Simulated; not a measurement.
**YN (P6_3/mmc): from the cell to its phonons**

Wanted: phonon frequencies of YN (P6_3/mmc) and what follows from them.

Method: DFT PBEsol, scalar-relativistic, plane waves, PseudoDojo norm-conserving pseudopotentials.

**1. The starting structure**

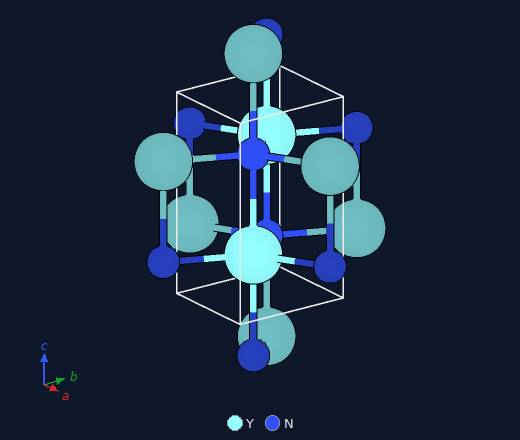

The starting structure, seen slightly off an axis (yttrium teal, nitrogen blue). Some periodic images of atoms are drawn too.

As a file:

```
Y N
1.0
     4.03987    0.00000    0.00000
    -2.01994    3.49863    0.00000
     0.00000    0.00000    4.92983
Y N
2 2
Direct
  0.33333 0.66667 0.75000
  0.66667 0.33333 0.25000
  0.33333 0.66667 0.25000
  0.66667 0.33333 0.75000
```

**2. Relaxation**

The cell and atoms are relaxed, since residual forces and stress would shift the frequencies.

The input, input.yaml:

```yaml
crystal:
  lattice:
    - [4.0398704122, 0.0, 0.0]
    - [-2.0199352061, 3.498630405, 0.0]
    - [0.0, 0.0, 4.929834]
  atoms:
    - { symbol: "Y", position: [0.33333333, 0.66666667, 0.75] }
    - { symbol: "Y", position: [0.66666667, 0.33333333, 0.25] }
    - { symbol: "N", position: [0.33333333, 0.66666667, 0.25] }
    - { symbol: "N", position: [0.66666667, 0.33333333, 0.75] }
kpoints:
  mp_grid: { grid: [6, 6, 6] }
hamiltonian:
  xc: pbesol
  pseudopotentials: { kind: nc, accuracy: standard }
scf:
  occupations: { method: gaussian, width: 0.02 }
output:
  forces: true
  stress: true
  eigenvalues: true
relax:
  adjacent_minimum: "off"
  f_tol: 0.005
  max_steps: 80
  cell: { stress_tol: 0.05 }
```

Started as:

```sh
$ dft run input.yaml --threads 4 --pin off --max-ram 7168MiB --backend cpu --events-out ev --progress --plain --runs-dir out
```

Numbers of over 12 decimals in the logs are rounded to 6 here.

The program printed:

```text
Engine: dft, aarch64-unknown-linux-gnu
Pseudopotentials: kind: nc
Pseudopotential: Y, nc, valence charge 11, recommended cutoff 979.609905 eV (normal), Y.nc.paw (PseudoDojo's, or run here from an input of PseudoDojo's; its table is named by hamiltonian.pseudopotentials.accuracy)
Pseudopotential: N, nc, valence charge 5, recommended cutoff 1142.878222 eV (normal), N.nc.paw (PseudoDojo's, or run here from an input of PseudoDojo's; its table is named by hamiltonian.pseudopotentials.accuracy)
Functional definition: PBEsol
  exchange = pbesol_x
  correlation = pbesol_c
Crystal: 4 atoms, lattice volume = 69.678 Å³
Basis set: ecut = 1142.878222 eV, 6099 PW (Γ), exchange–correlation on 90×90×120 points (8 copies of the dense FFT grid, shifted against one another)
Bands: 20, of which v1, the nominal top of the filled ones, is band 16 counted from 1 (15 counted from 0)
Symmetry: 24 space group operations
Space group: P63/mmc (ITA 194), of the structure as read, at distance tolerance 4.1e-5 Å
k-points: 28 of 216
Non-local potential: Y, projectors of the file, l = 0: 2, l = 1: 2, l = 2: 2
Non-local potential: N, projectors of the file, l = 0: 2, l = 1: 2
Initial density: superposition of atomic densities (chi_scale 0.1, normalization cell, long waves kept (reshape's long-wave potential 0.00 eV rms))
Initial wavefunctions: pseudopotential atomic-orbital guess
Functional: x = pbesol(κ = 0.804, μ = 0.123457), c = pbesol(β = 0.046)
SCF iter   1: F=—  HF=-2789.792360 eV  |F-HF|=—  |Δ(HF+E_count)|=         —  Δρ=5.53e-2  dr2=3.76e0  ethr=3.10e-3  ⟨swp⟩=6.0  Hψ=2674  notcnv=0
preconditioner: auto → Resta (q_TF=auto, 2.396 Å⁻¹)  ε∞=3.3  [insulator: Δε(μ)=1.633 eV  Ē_g=15.662 eV  σ=0.020 eV  W_gap=1.00  n_scr=20 (ndim 8)  ℏωp=23.5 eV  f_vac=0.000  D(μ)=0.00/eV (n_scr^D=0)  ε∞_Penn≈3.3]
SCF iter   2: F=—  HF=-2789.040119 eV  |F-HF|=—  |Δ(HF+E_count)|=   7.52e-1  Δρ=3.54e-2  dr2=6.95e-1  ethr=3.10e-3  ⟨swp⟩=3.0  Hψ=1196  notcnv=0
SCF iter   3: F=—  HF=-2788.912712 eV  |F-HF|=—  |Δ(HF+E_count)|=   1.27e-1  Δρ=1.44e-2  dr2=2.59e-1  ethr=2.17e-3  ⟨swp⟩=2.6  Hψ=871  notcnv=0
SCF iter   4: F=—  HF=-2788.854743 eV  |F-HF|=—  |Δ(HF+E_count)|=   5.80e-2  Δρ=2.41e-3  dr2=3.04e-3  ethr=8.08e-4  ⟨swp⟩=3.3  Hψ=947  notcnv=0
SCF iter   5: F=—  HF=-2788.856166 eV  |F-HF|=—  |Δ(HF+E_count)|=   1.42e-3  Δρ=4.47e-4  dr2=9.38e-5  ethr=9.51e-6  ⟨swp⟩=2.0  Hψ=1144  notcnv=0
SCF iter   6: F=—  HF=-2788.856167 eV  |F-HF|=—  |Δ(HF+E_count)|=   1.37e-6  Δρ=5.86e-5  dr2=2.08e-6  ethr=2.93e-7  ⟨swp⟩=2.4  Hψ=825  notcnv=0
SCF iter   7: F=-2788.856171 eV  HF=-2788.856170 eV  |F-HF|=7.63e-8  |Δ(HF+E_count)|=   2.97e-6  Δρ=1.01e-5  dr2=3.85e-8  ethr=3.13e-10  ⟨swp⟩=5.7  Hψ=3338  notcnv=0
SCF 1 converged in 7 iterations: F = -2788.856171 eV  dr2 = 3.85e-8
relax step   1: F+E_penalty+E_count = -2788.85617053 eV  Δ(F+E_penalty+E_count) = +0.000e0 eV  max|allowed force component| = 8.882e-16 eV/Å  Δτ_max = 0.0000 Å  P = -4.910 GPa  Ω = 69.678 Å³  (7 SCF iters, dr2 threshold 1.00e-7 eV, accepted)
Crystal: 4 atoms, lattice volume = 64.782 Å³
Basis set: ecut = 1142.878222 eV, 5643 PW (Γ), exchange–correlation on 90×90×120 points (8 copies of the dense FFT grid, shifted against one another)
Initial density: handed on by an earlier stage of this run
Initial wavefunctions: those handed on with the density
iter 1 solved again at ethr=2.77e-4 eV; its pass at ethr=3.10e-3 eV (dr2=8.85e-2 eV) is discarded
SCF iter   1: F=—  HF=-2788.878989 eV  |F-HF|=—  |Δ(HF+E_count)|=         —  Δρ=1.06e-2  dr2=8.98e-2  ethr=2.77e-4  ⟨swp⟩=1.0  Hψ=3838  notcnv=0
preconditioner: auto → Resta (q_TF=auto, 2.426 Å⁻¹)  ε∞=3.5  [insulator: Δε(μ)=0.715 eV  Ē_g=15.355 eV  σ=0.020 eV  W_gap=1.00  n_scr=20 (ndim 8)  ℏωp=24.4 eV  f_vac=0.000  D(μ)=0.00/eV (n_scr^D=0)  ε∞_Penn≈3.5]
SCF iter   2: F=—  HF=-2788.861444 eV  |F-HF|=—  |Δ(HF+E_count)|=   1.75e-2  Δρ=3.84e-3  dr2=1.00e-2  ethr=2.77e-4  ⟨swp⟩=2.4  Hψ=894  notcnv=0
SCF iter   3: F=—  HF=-2788.859600 eV  |F-HF|=—  |Δ(HF+E_count)|=   1.84e-3  Δρ=1.61e-3  dr2=2.94e-3  ethr=3.13e-5  ⟨swp⟩=2.2  Hψ=858  notcnv=0
SCF iter   4: F=—  HF=-2788.859029 eV  |F-HF|=—  |Δ(HF+E_count)|=   5.71e-4  Δρ=3.47e-4  dr2=1.49e-4  ethr=9.18e-6  ⟨swp⟩=2.4  Hψ=958  notcnv=0
SCF iter   5: F=—  HF=-2788.858961 eV  |F-HF|=—  |Δ(HF+E_count)|=   6.83e-5  Δρ=5.78e-5  dr2=3.97e-6  ethr=4.65e-7  ⟨swp⟩=2.0  Hψ=845  notcnv=0
SCF iter   6: F=-2788.858962 eV  HF=-2788.858962 eV  |F-HF|=4.37e-8  |Δ(HF+E_count)|=   8.02e-7  Δρ=1.02e-5  dr2=6.22e-8  ethr=1.25e-9  ⟨swp⟩=8.5  Hψ=3285  notcnv=0
SCF 2 converged in 6 iterations: F = -2788.858962 eV  dr2 = 6.22e-8
relax step   2: F+E_penalty+E_count = -2788.85896166 eV  Δ(F+E_penalty+E_count) = -2.791e-3 eV  max|allowed force component| = 5.921e-16 eV/Å  Δτ_max = 0.0000 Å  P = +5.278 GPa  Ω = 64.782 Å³  energy of the carried Pulay correction = +2.780e-4 eV  (6 SCF iters, dr2 threshold 4.00e-7 eV, accepted)
Crystal: 4 atoms, lattice volume = 67.233 Å³
Basis set: ecut = 1142.878222 eV, 5823 PW (Γ), exchange–correlation on 90×90×120 points (8 copies of the dense FFT grid, shifted against one another)
iter 1 solved again at ethr=8.47e-5 eV; its pass at ethr=3.10e-3 eV (dr2=2.71e-2 eV) is discarded
SCF iter   1: F=—  HF=-2788.903444 eV  |F-HF|=—  |Δ(HF+E_count)|=         —  Δρ=5.71e-3  dr2=2.74e-2  ethr=8.47e-5  ⟨swp⟩=1.5  Hψ=3825  notcnv=0
preconditioner: auto → Resta (q_TF=auto, 2.411 Å⁻¹)  ε∞=3.5  [insulator: Δε(μ)=0.522 eV  Ē_g=15.208 eV  σ=0.020 eV  W_gap=1.00  n_scr=20 (ndim 8)  ℏωp=24.0 eV  f_vac=0.001  D(μ)=0.00/eV (n_scr^D=0)  ε∞_Penn≈3.5]
SCF iter   2: F=—  HF=-2788.898333 eV  |F-HF|=—  |Δ(HF+E_count)|=   5.11e-3  Δρ=2.17e-3  dr2=3.28e-3  ethr=8.47e-5  ⟨swp⟩=2.4  Hψ=893  notcnv=0
SCF iter   3: F=—  HF=-2788.897733 eV  |F-HF|=—  |Δ(HF+E_count)|=   6.00e-4  Δρ=8.90e-4  dr2=9.16e-4  ethr=1.03e-5  ⟨swp⟩=2.0  Hψ=739  notcnv=0
SCF iter   4: F=—  HF=-2788.897567 eV  |F-HF|=—  |Δ(HF+E_count)|=   1.66e-4  Δρ=1.88e-4  dr2=4.60e-5  ethr=2.86e-6  ⟨swp⟩=2.3  Hψ=961  notcnv=0
SCF iter   5: F=—  HF=-2788.897497 eV  |F-HF|=—  |Δ(HF+E_count)|=   6.96e-5  Δρ=3.20e-5  dr2=1.20e-6  ethr=1.44e-7  ⟨swp⟩=2.2  Hψ=741  notcnv=0
SCF iter   6: F=-2788.897498 eV  HF=-2788.897498 eV  |F-HF|=1.49e-8  |Δ(HF+E_count)|=   3.14e-7  Δρ=6.75e-6  dr2=2.58e-8  ethr=1.25e-9  ⟨swp⟩=7.2  Hψ=3034  notcnv=0
SCF 3 converged in 6 iterations: F = -2788.897498 eV  dr2 = 2.58e-8
relax step   3: F+E_penalty+E_count = -2788.89749767 eV  Δ(F+E_penalty+E_count) = -3.854e-2 eV  max|allowed force component| = 7.957e-16 eV/Å  Δτ_max = 0.0000 Å  P = -0.330 GPa  Ω = 67.233 Å³  energy of the carried Pulay correction = +1.363e-4 eV  (6 SCF iters, dr2 threshold 4.00e-7 eV, accepted)
[...]
relax step   4: F+E_penalty+E_count = -2788.89769100 eV  Δ(F+E_penalty+E_count) = -1.933e-4 eV  max|allowed force component| = 7.401e-16 eV/Å  Δτ_max = 0.0000 Å  P = -0.032 GPa  Ω = 67.086 Å³  energy of the carried Pulay correction = +1.446e-4 eV  (4 SCF iters, dr2 threshold 3.89e-7 eV, accepted)
[...]
relax step   5: F+E_penalty+E_count = -2788.89770697 eV  Δ(F+E_penalty+E_count) = -1.596e-5 eV  max|allowed force component| = 6.291e-16 eV/Å  Δτ_max = 0.0000 Å  P = +0.001 GPa  Ω = 67.067 Å³  energy of the carried Pulay correction = +1.457e-4 eV  (4 SCF iters, dr2 threshold 1.53e-8 eV, accepted)
Basis set: ecut = 1142.878222 eV, 5823 PW (Γ), exchange–correlation on 90×90×108 points (8 copies of the dense FFT grid, shifted against one another)
Initial wavefunctions: pseudopotential atomic-orbital guess (no wavefunctions were taken with the density)
iter 1 solved again at ethr=4.85e-8 eV; its pass at ethr=3.10e-3 eV (dr2=1.55e-5 eV) is discarded
SCF iter   1: F=—  HF=-2788.897578 eV  |F-HF|=—  |Δ(HF+E_count)|=         —  Δρ=1.87e-5  dr2=1.54e-8  ethr=4.85e-8  ⟨swp⟩=4.7  Hψ=4993  notcnv=0
SCF iter   2: F=—  HF=-2788.897591 eV  |F-HF|=—  |Δ(HF+E_count)|=   1.28e-5  Δρ=9.82e-6  dr2=6.29e-9  ethr=4.81e-11  ⟨swp⟩=2.5  Hψ=1045  notcnv=0
SCF iter   3: F=—  HF=-2788.897591 eV  |F-HF|=—  |Δ(HF+E_count)|=   2.73e-8  Δρ=2.64e-6  dr2=3.09e-9  ethr=1.97e-11  ⟨swp⟩=2.0  Hψ=784  notcnv=0
SCF iter   4: F=—  HF=-2788.897591 eV  |F-HF|=—  |Δ(HF+E_count)|=  4.41e-10  Δρ=6.24e-7  dr2=1.13e-10  ethr=9.66e-12  ⟨swp⟩=2.0  Hψ=721  notcnv=0
SCF iter   5: F=—  HF=-2788.897591 eV  |F-HF|=—  |Δ(HF+E_count)|=  1.15e-10  Δρ=2.66e-7  dr2=5.78e-11  ethr=1.00e-12  ⟨swp⟩=5.8  Hψ=2360  notcnv=0
SCF iter   6: F=-2788.897591 eV  HF=-2788.897591 eV  |F-HF|=5.00e-12  |Δ(HF+E_count)|=  1.05e-11  Δρ=8.25e-8  dr2=5.36e-12  ethr=1.00e-12  ⟨swp⟩=4.9  Hψ=1860  notcnv=0
SCF 6 converged in 6 iterations: F = -2788.897591 eV  dr2 = 5.36e-12
relax step   6: F+E_penalty+E_count = -2788.89759124 eV  Δ(F+E_penalty+E_count) = +1.157e-4 eV  max|allowed force component| = 5.736e-16 eV/Å  Δτ_max = 0.0000 Å  P = -0.002 GPa  Ω = 67.067 Å³  stress off target by 5.72e-3 GPa  SCF on the basis re-selected at this cell (its energy is not comparable with the rows above)  (6 SCF iters)
basis re-selected at this cell: Δ(F+E_penalty+E_count) = +1.157e-4 eV, ΔP = -0.003 GPa vs the last step (what re-selecting the basis moved, of the pressure what is left beyond the Pulay correction that the steps carried, after the strain that the cell walked since its last selection, with what the two solves' SCF thresholds leave and, on support functions, any second-order correction that the steps lacked; it is no measure of the basis error at this ecutwfc). The dense FFT grid was sized anew with the basis: this SCF ran on 45×45×54 points, the steps before it on 45×45×60, so part of this shift can come from that change (see relax.cell in the input reference). [rest of the remark cut]
SCF converged after 6 iterations
Free energy (F): -2788.897591 eV
Harris-Foulkes:  -2788.897591 eV  (|F-HF|=5.00e-12)
Internal energy: -2788.897591 eV  (E = F + TS)
E sigma→0 (E₀):  -2788.897591 eV
Fermi energy:    10.376126 eV
--- Per-component energies (eV) ---
  E_band       = -159.184568
  E_kinetic    = 1010.243723
  E_local      = -1725.807546  (includes V_loc(G=0)·N_el)
  E_nonlocal   = 179.582912
  E_hartree    = 473.328520
  E_xc         = -597.850086
  E_vxc        = -569.860667  (∫ρ·V_xc dr)
  E_ewald      = -2128.395114
  E_smearing   = -0.000000  (= −TS)
  E_closure    = 0.000000  (closes the sum)
  Σ components = -2788.897591   (vs F -2788.897591, Δ=0.00e0)
--- Forces (eV/Å), atoms counted from 1 ---
  atom   1  Y      0.00000000    -0.00000000     0.00000000
  atom   2  Y      0.00000000     0.00000000     0.00000000
  atom   3  N     -0.00000000    -0.00000000     0.00000000
  atom   4  N     -0.00000000     0.00000000     0.00000000
  max |Σ_I F_I| component: 1.85e-16 eV/Å
--- Stress (GPa, compression-positive) ---
       -0.005211      -0.000000       0.000000
       -0.000000      -0.005211       0.000000
        0.000000       0.000000       0.005725
  P = ⅓ Tr σ = -0.0016 GPa (-0.016 kbar)
--- Band table (eV; the first three rows and the last of 28) ---
  k-point 0: bands = [... 12 lower, 8.0322, 8.0322, 8.8256, 10.0699, 11.9477, 13.0884, 13.0884, 15.2708]
  k-point 1: bands = [... 12 lower, 7.9517, 7.9517, 8.4620, 9.2599, 12.1900, 13.4757, 13.4757, 15.7661]
  k-point 2: bands = [... 12 lower, 7.7797, 7.7797, 7.7911, 8.0855, 12.7096, 14.4792, 14.4792, 14.5411]
  k-point 27: bands = [... 12 lower, 8.3671, 8.3671, 8.6700, 8.6700, 12.3680, 12.3680, 15.0621, 15.0621]
--- Relaxed structure (5 steps of the walk, 5 accepted, 1 SCFs on fresh bases) ---
  F+E_penalty+E_count = -2788.89759124 eV   max|allowed force component| = 5.736e-16 eV/Å   (the final SCF, on the basis selected at the relaxed cell)
  cell:  # Å, volume = 67.0668 Å³
    - [3.989613, 0.0, 0.0]
    - [-1.994806, 3.455106, 0.0]
    - [0.0, 0.0, 4.865369]
  atoms:
    - { symbol: Y, position: [0.333333, 0.666667, 0.750000] }
    - { symbol: Y, position: [0.666667, 0.333333, 0.25] }
    - { symbol: N, position: [0.333333, 0.666667, 0.25] }
    - { symbol: N, position: [0.666667, 0.333333, 0.750000] }
```

It took 74 s on 4 threads of Arm Neoverse N1, shared host; peak memory 0.56 GiB; 1.7 min of CPU time.

Relaxation path:

| step | energy less that of the first step (eV) | largest force component (eV/Å) | pressure (GPa) | volume (Å³) |
| --- | --- | --- | --- | --- |
| 1 | 0.0000 | 0.0000 | -4.91 | 69.68 |
| 2 | -0.0028 | 0.0000 | 5.28 | 64.78 |
| 3 | -0.0413 | 0.0000 | -0.33 | 67.23 |
| 4 | -0.0415 | 0.0000 | -0.03 | 67.09 |
| 5 | -0.0415 | 0.0000 | 0.00 | 67.07 |
| 6* | -0.0414 | 0.0000 | 0.00 | 67.07 |

Relaxation steps marked * repeat the geometry before them on a plane-wave basis chosen anew for their cell, so energy and pressure can jump there.

Forces are held to the 24 operations that the run works with; a distortion that breaks them can't arise in this run.

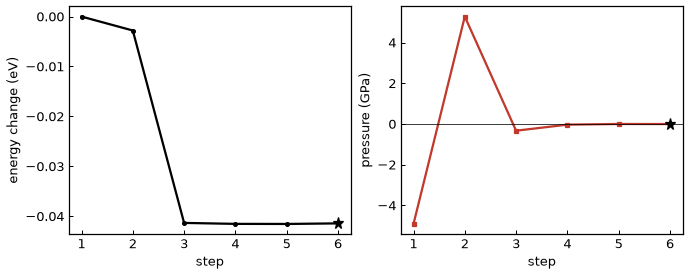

Energy and pressure along the relaxation. Stars mark steps on a basis chosen anew.

| conventional cell, symmetrised | before | after | change |
| --- | --- | --- | --- |
| a (Å) | 4.040 | 3.990 | -1.2 % |
| b (Å) | 4.040 | 3.990 | -1.2 % |
| c (Å) | 4.930 | 4.865 | -1.3 % |
| volume (Å³/atom) | 17.42 | 16.77 | -3.7 % |

The relaxed structure:

```
Y N
1.0
     3.98961    0.00000    0.00000
    -1.99481    3.45511    0.00000
     0.00000    0.00000    4.86537
Y N
2 2
Direct
  0.33333 0.66667 0.75000
  0.66667 0.33333 0.25000
  0.33333 0.66667 0.25000
  0.66667 0.33333 0.75000
```

Numbers from this step:

```
pressure           : -0.001566 GPa
gap on the k-mesh  : 0.6128 eV
volume per atom    : 16.77 Å³
direct gap on mesh : 0.8655 eV
```

In this step the volume went from 17.42 to 16.77 Å³/atom.

**3. Relaxing to small forces for the phonons**

Phonons need a cell at rest on their own settings, so the relaxation is repeated with tight tolerances on forces and stress on the k mesh and occupations of the first response run.

input.yaml, the sections that differ from step 2:

```yaml
crystal:
  lattice:
    - [3.9896128847, 0.0, 0.0]
    - [-1.9948064423, 3.4551061094, 0.0]
    - [0.0, 0.0, 4.8653687482]
  atoms:
    - { symbol: "Y", position: [0.3333333333, 0.6666666667, 0.75] }
    - { symbol: "Y", position: [0.6666666667, 0.3333333333, 0.25] }
    - { symbol: "N", position: [0.3333333333, 0.6666666667, 0.25] }
    - { symbol: "N", position: [0.6666666667, 0.3333333333, 0.75] }
scf:
  occupations: { method: fixed }
relax:
  adjacent_minimum: "off"
  f_tol: 0.001
  max_steps: 60
  cell: { stress_tol: 0.01 }
# kpoints, hamiltonian, output: as in step 2
```

The program printed:

```text
[...]
Crystal: 4 atoms, lattice volume = 67.067 Å³
Basis set: ecut = 1142.878222 eV, 5823 PW (Γ), exchange–correlation on 90×90×108 points (8 copies of the dense FFT grid, shifted against one another)
Bands: 20, of which v1, the nominal top of the filled ones, is band 16 counted from 1 (15 counted from 0)
Symmetry: 24 space group operations
[...]
k-points: 28 of 216
[...]
--- Relaxed structure (1 steps of the walk, 1 accepted, 1 SCFs on fresh bases) ---
[...]
cell:  # Å, volume = 67.0668 Å³
    - [3.989613, -2.8867482771212454e-11, 0.0]
    - [-1.994806, 3.455106, 0.0]
    - [0.0, 0.0, 4.8653687482]
  atoms:
    - { symbol: Y, position: [0.333333, 0.666667, 0.75] }
    - { symbol: Y, position: [0.666667, 0.333333, 0.25] }
    - { symbol: N, position: [0.333333, 0.666667, 0.25] }
    - { symbol: N, position: [0.666667, 0.333333, 0.75] }
[key lines of the parts left out:]
SCF converged after 7 iterations
Free energy (F): -2788.897591 eV
Fermi energy:    10.069929 eV
P = ⅓ Tr σ = -0.0016 GPa (-0.016 kbar)
```

The job ended after 25 s (4 threads; peak memory 0.54 GiB).

Little changed from the start: no atom moved by 0.005 Å and no cell edge by 0.1 %.

Numbers from this step:

| Property | Result |
| --- | --- |
| pressure | -0.001562 GPa |

The forces vanish by symmetry and the pressure is -0.002 GPa, within the tolerances set. The cell now holds 16.77 Å³/atom.

(Part 1 of 2 ends here.)

[Logs are printed without paths, hosts, clocks, repeated set-up lines and the standing remarks that a program may print on its own settings, such as how far it seeks lower states.]

[Hosts, paths, dates, database ids (printed as entryN), source tags and the programs' standing remarks are cut or masked in the printed files.]
